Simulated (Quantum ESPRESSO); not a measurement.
# TlCl (Pm-3m): a volume series of phonon spectra, part 5 of 8

Aim: how the vibrations of TlCl shift with volume, and the expansion that follows.

Quantum ESPRESSO 7.5; DFT PBE+D3(BJ), scalar-relativistic, plane waves, GBRV ultrasoft pseudopotentials.

So far. Step 4 (Ground state at this cell): On a basis chosen for the relaxed cell the pressure is -0.12 GPa, small enough for phonons. Step 6 (Zone-centre response): The Born charges sum to zero within 0.070 e; the rest is removed before use. Acoustic frequencies in this log differ from zero by the error of the sum rule, which ph.x does not impose.

The database entry behind the starting cell differs from later determinations by our own check (0.1 to 0.3 % short, probably kX units), so it need not match the best structure at ambient conditions.

### 7. Forces on a displaced cell

System of this step: TlCl. It takes space group P4mm (No. 99, tetragonal). The conventional cell has a = 7.596 Å, b = 7.596 Å, c = 7.596 Å, α = 90.00°, β = 90.00°, γ = 90.00°. Nearest to Tl lie 8 Cl at 3.28 to 3.30 Å. Nearest to Tl lie 8 Cl at 3.29 Å. Tl has 8 Cl at 3.29 Å nearest. Nearest to Tl lie 8 Cl at 3.29 Å. Farther neighbours and most contacts between anions are not listed.

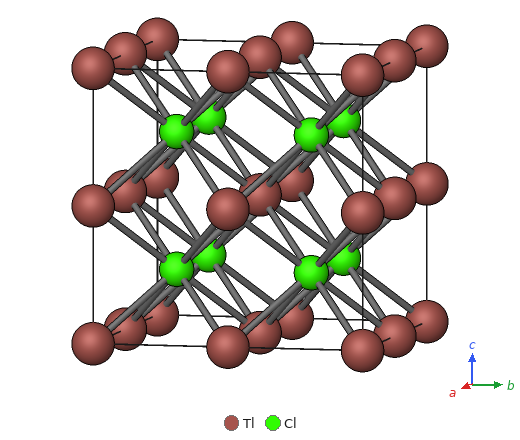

The cell of this step (thallium brown, chlorine green). Some periodic images of atoms are drawn too.

File disp-00001.in:

```
&CONTROL
  calculation = 'scf'
  prefix      = 'x'
  outdir      = './tmp'
  pseudo_dir  = './pseudo'
  tprnfor     = .true.
  disk_io     = 'none'
/
&SYSTEM
  ibrav           = 0
  nat             = 16
  ntyp            = 2
  ecutwfc         = 40.0
  ecutrho         = 240.0
  occupations     = 'fixed'
  nbnd            = 82
  vdw_corr        = 'grimme-d3'
  dftd3_version   = 4
  dftd3_threebody = .false.
/
&ELECTRONS
  conv_thr         = 1.0d-11
  mixing_beta      = 0.7
  electron_maxstep = 100
/
ATOMIC_SPECIES
 Tl    204.3800  Tl.upf
 Cl     35.4500  Cl.upf
CELL_PARAMETERS angstrom
     7.596090134    0.000000000    0.000000000
     0.000000000    7.596090134    0.000000000
     0.000000000    0.000000000    7.596090134
ATOMIC_POSITIONS crystal
 Tl     0.002632933   0.000000000   0.000000000
 Tl     0.500000000   0.000000000   0.000000000
 Tl     0.000000000   0.500000000   0.000000000
 Tl     0.500000000   0.500000000   0.000000000
 Tl     0.000000000   0.000000000   0.500000000
 Tl     0.500000000   0.000000000   0.500000000
 Tl     0.000000000   0.500000000   0.500000000
 Tl     0.500000000   0.500000000   0.500000000
 Cl     0.250000000   0.250000000   0.250000000
 Cl     0.750000000   0.250000000   0.250000000
 Cl     0.250000000   0.750000000   0.250000000
 Cl     0.750000000   0.750000000   0.250000000
 Cl     0.250000000   0.250000000   0.750000000
 Cl     0.750000000   0.250000000   0.750000000
 Cl     0.250000000   0.750000000   0.750000000
 Cl     0.750000000   0.750000000   0.750000000
K_POINTS automatic
 3 3 3 0 0 0
```

Command:

```console
OMP_NUM_THREADS=1 mpirun -n 4 pw.x -nk 4 -in disp-00001.in > disp-00001.out
```

What it wrote:

```text
[banner, memory and clock lines left out]
Program PWSCF v.7.5

     Message from routine setup:
     using ibrav=0 with symmetry is DISCOURAGED, use correct ibrav instead

     G-vector sticks info

     bravais-lattice index     =            0
     lattice parameter (alat)  =      14.3545  a.u.
     unit-cell volume          =    2957.7872 (a.u.)^3
     number of atoms/cell      =           16
     number of atomic types    =            2
     number of electrons       =       160.00
     number of Kohn-Sham states=           82
     kinetic-energy cutoff     =      40.0000  Ry
     charge density cutoff     =     240.0000  Ry
     scf convergence threshold =      1.0E-11
     mixing beta               =       0.7000
     number of iterations used =            8  plain     mixing
     Exchange-correlation=  SLA  PW   PBX  PBC
                           (   1   4   3   4   0   0   0)

     celldm(1)=  14.354530  celldm(2)=   0.000000  celldm(3)=   0.000000
     celldm(4)=   0.000000  celldm(5)=   0.000000  celldm(6)=   0.000000

     crystal axes: (cart. coord. in units of alat)
               a(1) = (   1.000000   0.000000   0.000000 )
               a(2) = (   0.000000   1.000000   0.000000 )
               a(3) = (   0.000000   0.000000   1.000000 )

     reciprocal axes: (cart. coord. in units 2 pi/alat)
               b(1) = (  1.000000  0.000000  0.000000 )
               b(2) = (  0.000000  1.000000  0.000000 )
               b(3) = (  0.000000  0.000000  1.000000 )

     PseudoPot. # 1 for Tl read from file:
     ./pseudo/Tl.upf
     Pseudo is Ultrasoft + core correction, Zval = 13.0
     Using radial grid of  899 points,  6 beta functions with:
                l(1) =   0
                l(2) =   0
                l(3) =   1
                l(4) =   1
                l(5) =   2
                l(6) =   2
     Q(r) pseudized with  6 coefficients,  rinner =    1.100   1.100   1.100
                                                       1.100   1.100

     PseudoPot. # 2 for Cl read from file:
     ./pseudo/Cl.upf
     Pseudo is Ultrasoft + core correction, Zval =  7.0
     Using radial grid of  909 points,  6 beta functions with:
                l(1) =   0
                l(2) =   0
                l(3) =   1
                l(4) =   1
                l(5) =   2
                l(6) =   2
     Q(r) pseudized with  8 coefficients,  rinner =    1.300   1.300   1.300
                                                       1.300   1.300

     atomic species   valence    mass     pseudopotential
     Tl               13.00   204.38000     Tl( 1.00)
     Cl                7.00    35.45000     Cl( 1.00)

      8 Sym. Ops. (no inversion) found

   Cartesian axes

     site n.     atom                  positions (alat units)
         1        Tl     tau(   1) = (   0.0026329   0.0000000   0.0000000  )
         2        Tl     tau(   2) = (   0.5000000   0.0000000   0.0000000  )
         3        Tl     tau(   3) = (   0.0000000   0.5000000   0.0000000  )
         4        Tl     tau(   4) = (   0.5000000   0.5000000   0.0000000  )
         5        Tl     tau(   5) = (   0.0000000   0.0000000   0.5000000  )
         6        Tl     tau(   6) = (   0.5000000   0.0000000   0.5000000  )
         7        Tl     tau(   7) = (   0.0000000   0.5000000   0.5000000  )
         8        Tl     tau(   8) = (   0.5000000   0.5000000   0.5000000  )
         9        Cl     tau(   9) = (   0.2500000   0.2500000   0.2500000  )
        10        Cl     tau(  10) = (   0.7500000   0.2500000   0.2500000  )
        11        Cl     tau(  11) = (   0.2500000   0.7500000   0.2500000  )
        12        Cl     tau(  12) = (   0.7500000   0.7500000   0.2500000  )
        13        Cl     tau(  13) = (   0.2500000   0.2500000   0.7500000  )
        14        Cl     tau(  14) = (   0.7500000   0.2500000   0.7500000  )
        15        Cl     tau(  15) = (   0.2500000   0.7500000   0.7500000  )
        16        Cl     tau(  16) = (   0.7500000   0.7500000   0.7500000  )

     DFT-D3 Dispersion Correction (no 3-body):
       Reference C6 values for interpolation:

         atom   Coordination number   C6
         Cl         0.000           184.69
         Cl         0.997           180.80
         Tl         0.000          1584.48
         Tl         0.927          1557.24
         Tl         1.930           975.48
         Tl         2.942           779.21

       Values used:

         atom   Coordination number  R0_AB[au]  C6      C8
         Tl         3.182            4.075    779.64 142220.55
         Tl         3.181            4.075    779.65 142221.13
         Tl         3.180            4.075    779.65 142221.62
         Tl         3.180            4.075    779.65 142221.57
         Tl         3.180            4.075    779.65 142221.62
         Tl         3.180            4.075    779.65 142221.57
         Tl         3.180            4.075    779.65 142221.58
         Tl         3.180            4.075    779.65 142221.57
         Cl         1.998            2.933    180.80   7543.50
         Cl         1.979            2.933    180.80   7543.50
         Cl         1.998            2.933    180.80   7543.50
         Cl         1.979            2.933    180.80   7543.50
         Cl         1.998            2.933    180.80   7543.50
         Cl         1.979            2.933    180.80   7543.50
         Cl         1.998            2.933    180.80   7543.50
         Cl         1.979            2.933    180.80   7543.50

         Molecular C6 ( Ry / a.u.^6 ) =    109013.02

     number of k points=     6
                       cart. coord. in units 2pi/alat
        k(    1) = (   0.0000000   0.0000000   0.0000000), wk =   0.0740741
        k(    2) = (   0.0000000   0.0000000   0.3333333), wk =   0.2962963
        k(    3) = (   0.0000000   0.3333333   0.3333333), wk =   0.2962963
        k(    4) = (   0.3333333   0.3333333   0.3333333), wk =   0.5925926
        k(    5) = (   0.3333333   0.0000000   0.0000000), wk =   0.1481481
        k(    6) = (   0.3333333  -0.3333333   0.0000000), wk =   0.5925926

     Dense  grid:   185639 G-vectors     FFT dimensions: (  72,  72,  72)

     Smooth grid:   101073 G-vectors     FFT dimensions: (  60,  60,  60)

     Check: negative core charge=   -0.000006

     Initial potential from superposition of free atoms

     starting charge     159.9610, renormalised to     160.0000

     negative rho (up, down):  5.487E-01 0.000E+00
     Starting wfcs are  104 randomized atomic wfcs

     per-process dynamical memory:   190.4 Mb

     Self-consistent Calculation

     iteration #  1     ecut=    40.00 Ry     beta= 0.70
[...]
Davidson diagonalization with overlap
     ethr =  5.30E-06,  avg # of iterations =  2.0

     negative rho (up, down):  5.401E-01 0.000E+00

     total energy              =   -1427.48561799 Ry
     estimated scf accuracy    <       0.00148438 Ry

     iteration #  6     ecut=    40.00 Ry     beta= 0.70
     Davidson diagonalization with overlap
     ethr =  9.28E-07,  avg # of iterations =  5.8

     negative rho (up, down):  5.401E-01 0.000E+00

     total energy              =   -1427.48637455 Ry
     estimated scf accuracy    <       0.00013409 Ry

     iteration #  7     ecut=    40.00 Ry     beta= 0.70
     Davidson diagonalization with overlap
     ethr =  8.38E-08,  avg # of iterations =  4.8

     negative rho (up, down):  5.398E-01 0.000E+00

     total energy              =   -1427.48634650 Ry
     estimated scf accuracy    <       0.00018381 Ry

     iteration #  8     ecut=    40.00 Ry     beta= 0.70
     Davidson diagonalization with overlap
     ethr =  8.38E-08,  avg # of iterations =  2.0

     negative rho (up, down):  5.398E-01 0.000E+00

     total energy              =   -1427.48635210 Ry
     estimated scf accuracy    <       0.00003410 Ry

     iteration #  9     ecut=    40.00 Ry     beta= 0.70
     Davidson diagonalization with overlap
     ethr =  2.13E-08,  avg # of iterations =  4.3

     negative rho (up, down):  5.397E-01 0.000E+00

     total energy              =   -1427.48635634 Ry
     estimated scf accuracy    <       0.00000653 Ry

     iteration # 10     ecut=    40.00 Ry     beta= 0.70
     Davidson diagonalization with overlap
     ethr =  4.08E-09,  avg # of iterations =  5.5

     negative rho (up, down):  5.397E-01 0.000E+00

     total energy              =   -1427.48636021 Ry
     estimated scf accuracy    <       0.00000004 Ry

     iteration # 11     ecut=    40.00 Ry     beta= 0.70
     Davidson diagonalization with overlap
     ethr =  2.58E-11,  avg # of iterations = 13.2

     negative rho (up, down):  5.397E-01 0.000E+00

     total energy              =   -1427.48636062 Ry
     estimated scf accuracy    <       0.00000032 Ry

     iteration # 12     ecut=    40.00 Ry     beta= 0.70
     Davidson diagonalization with overlap
     ethr =  2.58E-11,  avg # of iterations =  3.0

     negative rho (up, down):  5.396E-01 0.000E+00

     total energy              =   -1427.48636065 Ry
     estimated scf accuracy    <       0.00000002 Ry

     iteration # 13     ecut=    40.00 Ry     beta= 0.70
     Davidson diagonalization with overlap
     ethr =  1.28E-11,  avg # of iterations =  4.0

     negative rho (up, down):  5.396E-01 0.000E+00

     total energy              =   -1427.48636066 Ry
     estimated scf accuracy    <       0.00000002 Ry

     iteration # 14     ecut=    40.00 Ry     beta= 0.70
     Davidson diagonalization with overlap
     ethr =  1.28E-11,  avg # of iterations =  2.0

     negative rho (up, down):  5.396E-01 0.000E+00

     total energy              =   -1427.48636066 Ry
     estimated scf accuracy    <          3.0E-09 Ry

     iteration # 15     ecut=    40.00 Ry     beta= 0.70
     Davidson diagonalization with overlap
     ethr =  1.86E-12,  avg # of iterations =  3.0

     negative rho (up, down):  5.396E-01 0.000E+00

     total energy              =   -1427.48636066 Ry
     estimated scf accuracy    <          1.7E-10 Ry

     iteration # 16     ecut=    40.00 Ry     beta= 0.70
     Davidson diagonalization with overlap
     ethr =  1.03E-13,  avg # of iterations =  7.2

     negative rho (up, down):  5.396E-01 0.000E+00

     End of self-consistent calculation

          k = 0.0000 0.0000 0.0000 ( 12557 PWs)   bands (ev):

    -8.1799  -7.9046  -7.9046  -7.9040  -7.7897  -7.7891  -7.7891  -7.5773
    -4.2190  -4.2189  -4.2025  -4.2024  -4.2024  -4.1563  -4.1563  -4.1563
    -4.1160  -4.1160  -4.1159  -4.0431  -4.0431  -4.0431  -4.0431  -4.0430
    -4.0430  -4.0406  -4.0406  -4.0405  -4.0187  -4.0187  -4.0186  -4.0186
    -4.0186  -4.0186  -3.9775  -3.9775  -3.9774  -3.9539  -3.9539  -3.9539
    -3.9443  -3.9443  -3.9443  -3.8810  -3.8810  -3.8810  -3.8768  -3.8768
     0.1565   0.1567   0.1568   1.1503   2.3650   2.3661   2.3661   2.5925
     2.5925   2.5926   2.5926   2.5926   2.5939   3.6252   3.6252   3.6252
     3.6458   4.1203   4.1203   4.1205   4.5800   4.5809   4.5816   4.5816
     4.5817   4.5817   4.6192   4.6199   4.6208   5.7824   5.7824   5.7825
     7.7923   7.7924

          k = 0.0000 0.0000 0.3333 ( 12641 PWs)   bands (ev):

    -8.1146  -7.9772  -7.8761  -7.8756  -7.8187  -7.8182  -7.7389  -7.6332
    -4.2150  -4.2073  -4.1720  -4.1703  -4.1703  -4.1291  -4.1290  -4.1231
    -4.1231  -4.1082  -4.0823  -4.0557  -4.0539  -4.0539  -4.0375  -4.0374
    -4.0300  -4.0300  -4.0249  -4.0248  -4.0216  -4.0216  -4.0189  -4.0109
    -4.0109  -4.0005  -4.0005  -3.9967  -3.9966  -3.9768  -3.9768  -3.9638
    -3.9638  -3.9518  -3.9476  -3.9360  -3.9289  -3.9288  -3.8798  -3.8779
[...]
8.5782   8.5784

          k = 0.0000 0.3333 0.3333 ( 12622 PWs)   bands (ev):

[...]
8.9248   9.0461

          k = 0.3333 0.3333 0.3333 ( 12650 PWs)   bands (ev):

[...]
9.4385   9.4388

          k = 0.3333 0.0000 0.0000 ( 12641 PWs)   bands (ev):

[...]
8.5783   8.5783

          k = 0.3333-0.3333 0.0000 ( 12622 PWs)   bands (ev):

[...]
-4.0759  -4.0753  -4.0719  -4.0707  -4.0706  -4.0560  -4.0546  -4.0496
    -4.0331  -4.0321  -4.0180  -4.0173  -4.0165  -4.0165  -4.0090  -4.0061
    -4.0024  -3.9984  -3.9981  -3.9969  -3.9964  -3.9914  -3.9805  -3.9769
    -3.9748  -3.9701  -3.9669  -3.9668  -3.9642  -3.9250  -3.9247  -3.9101
     0.5664   0.5704   0.6782   0.8041   0.9991   1.4568   1.4663   2.2077
     2.9528   3.1213   3.1219   3.3711   3.6780   3.6790   3.7127   3.7628
     3.8272   4.0067   4.0779   4.0837   4.2847   4.2857   4.3003   4.3154
     4.4955   4.4967   4.5722   4.7209   4.9637   5.0211   5.3097   5.3103
     8.9247   9.0463

     highest occupied, lowest unoccupied level (ev):     5.7825    7.7923

!    total energy              =   -1427.48636066 Ry
     estimated scf accuracy    <          3.4E-12 Ry

     The total energy is the sum of the following terms:
     one-electron contribution =    -224.10717188 Ry
     hartree contribution      =     221.27419481 Ry
     xc contribution           =    -572.23384158 Ry
     ewald contribution        =    -852.11258649 Ry
     DFT-D3 Dispersion         =      -0.30695552 Ry

     convergence has been achieved in  16 iterations

     negative rho (up, down):  5.396E-01 0.000E+00

     Forces acting on atoms (cartesian axes, Ry/au):

     atom    1 type  1   force =    -0.00101412    0.00000000    0.00000000
     atom    2 type  1   force =     0.00086101    0.00000000    0.00000000
     atom    3 type  1   force =    -0.00025402    0.00000000    0.00000000
     atom    4 type  1   force =     0.00018756    0.00000000    0.00000000
     atom    5 type  1   force =    -0.00025402    0.00000000    0.00000000
     atom    6 type  1   force =     0.00018756    0.00000000    0.00000000
     atom    7 type  1   force =    -0.00017753    0.00000000    0.00000000
     atom    8 type  1   force =     0.00017954    0.00000000    0.00000000
     atom    9 type  2   force =     0.00003890    0.00006200    0.00006200
     atom   10 type  2   force =     0.00003210   -0.00005658   -0.00005658
     atom   11 type  2   force =     0.00003890   -0.00006200    0.00006200
     atom   12 type  2   force =     0.00003210    0.00005658   -0.00005658
     atom   13 type  2   force =     0.00003890    0.00006200   -0.00006200
     atom   14 type  2   force =     0.00003210   -0.00005658    0.00005658
     atom   15 type  2   force =     0.00003890   -0.00006200   -0.00006200
     atom   16 type  2   force =     0.00003210    0.00005658    0.00005658

     Total force =     0.001449     Total SCF correction =     0.000002
     Message from routine punch:
     Nothing written, as per user request (disk_io='none')
```

Elapsed: 4.9 min, on 4 MPI ranks of AMD EPYC (Zen 3), shared host.

At this level the gap is 2.01 eV on the k-mesh of the self-consistent run, which can miss the band edges.

### 8. A displaced supercell

One atom (for the harmonic constants) or a pair of atoms (for the cubic ones) is moved by a few hundredths of an ångström; the forces on all atoms give a column of force constants. The threshold is tight because the forces are small.

disp-00002.in, as its differences from disp-00001.in of step 7:

```diff
@@ -33,3 +33,3 @@
 ATOMIC_POSITIONS crystal
- Tl     0.002632933   0.000000000   0.000000000
+ Tl     0.000000000   0.000000000   0.000000000
  Tl     0.500000000   0.000000000   0.000000000
@@ -41,3 +41,3 @@
  Tl     0.500000000   0.500000000   0.500000000
- Cl     0.250000000   0.250000000   0.250000000
+ Cl     0.252632933   0.250000000   0.250000000
  Cl     0.750000000   0.250000000   0.250000000
```

Command:

```console
OMP_NUM_THREADS=1 mpirun -n 4 pw.x -nk 4 -in disp-00002.in > disp-00002.out
```

What it wrote:

```text
[banner, memory and clock lines left out]
Program PWSCF v.7.5

     Message from routine setup:
     using ibrav=0 with symmetry is DISCOURAGED, use correct ibrav instead

     G-vector sticks info

     bravais-lattice index     =            0
     lattice parameter (alat)  =      14.3545  a.u.
     unit-cell volume          =    2957.7872 (a.u.)^3
     number of atoms/cell      =           16
     number of atomic types    =            2
     number of electrons       =       160.00
[...]
atom    1 type  1   force =     0.00003600    0.00005583    0.00005583
     atom    2 type  1   force =     0.00004232   -0.00006290   -0.00006290
     atom    3 type  1   force =     0.00003600   -0.00005583    0.00005583
[...]
atom   15 type  2   force =    -0.00025567    0.00000000    0.00000000
     atom   16 type  2   force =     0.00047036    0.00000000    0.00000000

     Total force =     0.001415     Total SCF correction =     0.000001
     Message from routine punch:
     Nothing written, as per user request (disk_io='none')
[key lines of the parts left out:]
!    total energy              =   -1427.48635782 Ry
convergence has been achieved in  17 iterations
```

Elapsed: 5 min, on 4 MPI ranks.

(Part 5 of 8 ends here.)

[Logs are printed without paths, hosts, clocks, repeated set-up lines and the standing remarks that a program may print on its own settings, such as how far it seeks lower states.]

[Hosts, paths, dates, database ids (printed as entryN), source tags and the programs' standing remarks are cut or masked in the printed files.]

[A step with changed settings may run another functional than the one named; its input shows which.]

[Of the runs on displaced cells, only some may be shown.]
